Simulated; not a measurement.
# BN: Seebeck coefficient of electrons by PBE and PBEsol

BN, cubic, space group F4̄3m (No. 216); a = 3.626 Å. The same cell, computed in the unnamed code with PBE and PBEsol; rigid bands, constant relaxation time.

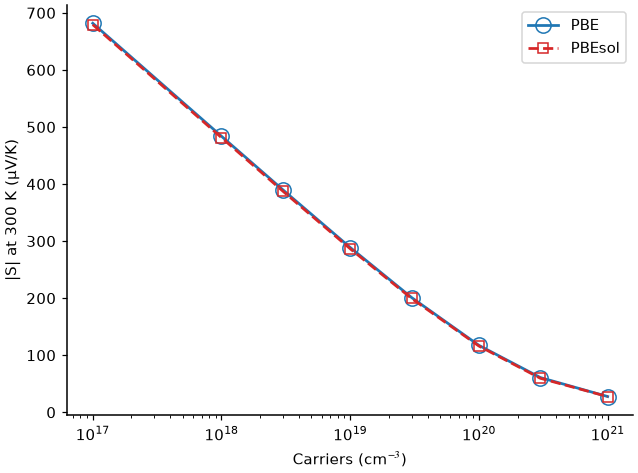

| functional | gap (eV) | |S| at 10²⁰ cm⁻³ (µV/K) |
| --- | --- | --- |
| PBE | 4.46 | 117 |
| PBEsol | 4.28 | 116 |

The gap ranges from 4.28 to 4.46 eV, but |S| of electrons at 10²⁰ cm⁻³ differs by only 1 µV/K: with one kind of carrier S depends on the shape of its own band edge, not on the gap. BN usually takes another structure.

Measured cost of this study's runs, whether or not they are used above (unnamed code, BN, 2 atoms, k-mesh 12×12×12, cutoff 420 eV), all on 4 threads of Arm Neoverse V2, shared host:

| run | level | dense mesh | wall time |
| --- | --- | --- | --- |
| SCF | PBE | – | 0.36 s |
| SCF, dense-mesh levels and bands, from a saved state | PBE | 24×24×24 | 1.2 s |
| SCF and states at listed k-points, from a saved state | PBE | – | 0.6 s |
| SCF | PBEsol | – | 0.37 s |
| SCF, dense-mesh levels and bands, from a saved state | PBEsol | 24×24×24 | 1.2 s |
| SCF and states at listed k-points, from a saved state | PBEsol | – | 0.62 s |
